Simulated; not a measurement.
# MnO (Manganosite): exchange against the Hubbard U, a fit and a prediction

How does one exchange coupling of MnO (Manganosite) follow the Hubbard U? One row of the series is withheld as a test of the fit.

Main program and level: unnamed code; PBEsol with U = 4 eV on Mn d; plane-wave spin-polarised DFT, collinear, default PAW files, exchange couplings from one run's states.

### 1. Starting point

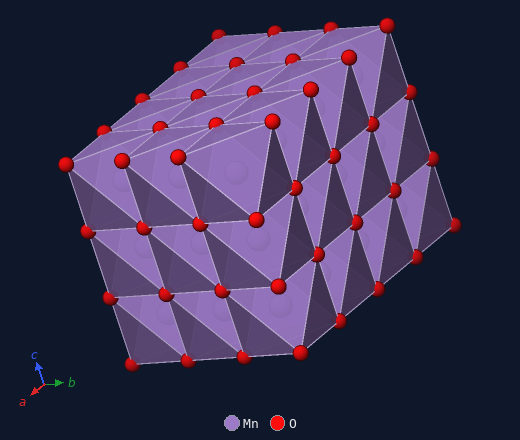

The cell as given, slightly off an axis (manganese light purple, oxygen red). 3×2×1 cells are drawn. Some periodic images of atoms are drawn too.

### 2. The reference run

The input, input.yaml:

```yaml
crystal:
  lattice:
    - [0.0, 2.223, 2.223]
    - [2.223, 0.0, 2.223]
    - [4.446, 4.446, 0.0]
  atoms:
    - { symbol: Mn, position: [0.0, 0.0, 0.0], spin: 4.2 }
    - { symbol: Mn, position: [0.0, 0.0, 0.5], spin: -4.2 }
    - { symbol: O, position: [0.5, 0.5, 0.25] }
    - { symbol: O, position: [0.5, 0.5, 0.75] }
magnetization:
  spin_polarized: true
kpoints:
  mp_grid: { grid: [10, 10, 5] }
  band_path:
    path:
      - [0.0, 0.0, 0.0]
      - [0.0, 0.0, -0.5]
      - [0.3125, 0.625, 0.125]
      - [0.3125, 0.6875, 0.5]
      - [0.5, 0.5, 0.5]
      - [0.0, 0.0, 0.0]
      - [0.34375, 0.6875, 0.6875]
    npoints: 11
hamiltonian:
  xc: pbesol
  hubbard:
    sites: [{ species: Mn, l: d, u_eff: 4.0, starting_ns: occupation_matrices }]
    projectors: ortho-atomic
scf:
  occupations: { method: fermi_dirac, width: 0.05 }
  lower_state_search: "off"
output:
  write_bands: true
  eigenstates:
    nscf_kmesh: { grid: [10, 10, 5] }
    top_band: c31
    exchange_couplings: { magnetic: [{ species: Mn }] }
checkpoint:
  read: ground.run
```

Launch:

```console
$ dft run input.yaml --threads 4 --pin off --max-ram 8192MiB --backend cpu --events-out ev --progress --plain --runs-dir out
```

Numbers of over 12 decimals in the logs are rounded to 6 here.

Output:

```text
[...]
k-point 1 ↑: bands = [... 17 lower, 9.7303, 9.7303, 11.3543, 11.3543, 14.0270, 16.1418, 16.4271, 16.4271, ... 6 higher]
  k-point 2 ↑: bands = [... 17 lower, 9.4001, 9.4001, 11.6676, 11.6676, 15.2301, 15.8708, 16.3938, 16.3938, ... 6 higher]
  k-point 57 ↓: bands = [... 17 lower, 9.4343, 9.7921, 10.8623, 11.3101, 16.4720, 16.6091, 16.8683, 17.1979, ... 6 higher]
Occupation matrices written to <dir>
[key lines of the parts left out:]
SCF converged after 12 iterations
Magnetization: -0.0000 μB (21.0000 up, 21.0000 down)
Free energy (F): -8857.335969 eV
Fermi energy:    12.564054 eV
```

Wall time 2 min (4 threads of Arm Neoverse V1, shared host); peak memory 1.1 GiB.

The state is antiferromagnetic, the couplings are taken by the formula for constrained moments, and E = −Σ J_ij e_i·e_j over ordered pairs of unit vectors. The series follows the Mn–Mn pairs at 3.14 Å that are the strongest in this run (other pairs at that distance have -3.04 to -3.04 meV and are not followed). The other runs read the same saved state with another U_eff and converge it again.

### 3. The series

| U (eV) | J (meV) | mean-field temperature (K) | largest moment (μB) | cheapest rotation on the mesh | gap |
| --- | --- | --- | --- | --- | --- |
| 0 | -6.63 | 294 | 4.04 | negative | open |
| 2.4 | ? | ? | ? | ? | ? |
| 4 | -3.385 | 115 | 4.23 | not negative | open |
| 5.6 | -2.801 | 73.0 | 4.27 | not negative | open |

The cheapest rotation is the lowest energy of a small turn of the moments; a negative one marks a state that is not the lowest by its couplings. Wanted: J at U = 2.4 eV.

### 4. The fit

As a first guess: antiferromagnetic exchange by virtual hops, direct or through an anion, goes as t²/(U + Δ) in its simplest form, with a hopping t and an offset Δ that U does not change. Then 1/|J| is a straight line in U: 1/|J| = a + b U.

| x = U | y = 1/\|J\| | x − x̄ | y − ȳ | fit |
| --- | --- | --- | --- | --- |
| 0 | 0.1508 | -3.20 | -0.117 | 0.1503 |
| 4 | 0.2954 | 0.800 | 0.0277 | 0.2971 |
| 5.6 | 0.3570 | 2.4 | 0.0893 | 0.3558 |

With x̄ = 3.200 and ȳ = 0.2678, least squares gives b = Σ(x − x̄)(y − ȳ)/Σ(x − x̄)² = 0.03669 and a = ȳ − b x̄ = 0.1503. At x = 2.4 the line gives y = 0.2384, so J = -4.19 meV.

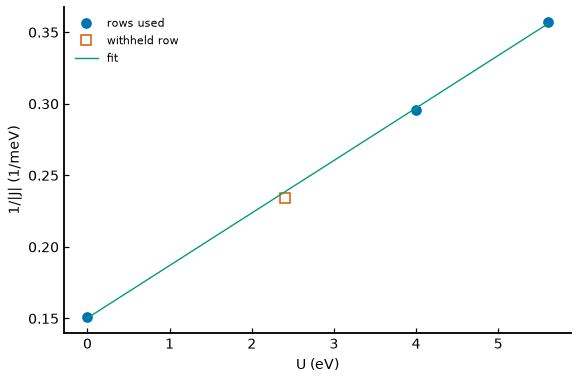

The straight-line fit, with the withheld run beside it.

### 5. Outcome

```json
{
 "J predicted by the fit": "-4.19 meV",
 "J of the withheld run": "-4.26 meV",
 "mean-field temperature of the withheld run": "171 K",
 "largest moment of the withheld run": "4.17 μB",
 "its cheapest rotation and gap": "not negative, open"
}
```

The fit predicts -4.19 meV, and the withheld run gave -4.26 meV: a miss of 1.7 %. The line holds the rows used within 1 % of J. No offset Δ is read from this fit. In 1 of the 4 runs the program gave no Tyablikov temperature (state not lowest). At 0 another pair is stronger than the one followed. Where the cheapest rotation is negative the state is not the lowest by its own couplings, or nearly so, and the mean-field temperature can be that of another order; the fit is made on J alone.

To bear in mind: Leaving out the upper third of the empty bands moves the rigid couplings by up to 8.1 % in these runs, a measure of how firm the rows are. Temperatures are mean-field values for classical spins, which lie above the model's own transition. Against total energies, these couplings put the other orders at 16 meV («antiferro q=(0,1/2,1/2) +−», self-consistent 21) and 69 meV («ferro +», self-consistent 70) a magnetic atom above «antiferro q=(0,0,1/2) +−» (free energies at a smearing of 0.05 eV; pairs out to 9.4 Å, the last 1 Å of which moves the sums by up to 0.091 meV; q in fractions of the reciprocal vectors of the smallest cell). The cell is a database entry; whether it is the phase that this substance takes at low temperature was not checked, so the results belong to this structure alone. The program's own search for lower states was off in the run that this rests on.

[Logs and program files are shortened in this print: banners, set-up blocks, solver, clock and traceback lines can be left out without a mark of their own.]

[Logs are printed without paths, hosts, clocks, repeated set-up lines and the standing remarks that a program may print on its own settings, such as how far it seeks lower states.]

[Hosts, paths, dates, database ids (printed as entryN), source tags and the programs' standing remarks are cut or masked in the printed files.]

[Where a cell is said to come from a database of computed structures, the database is the Materials Project.]
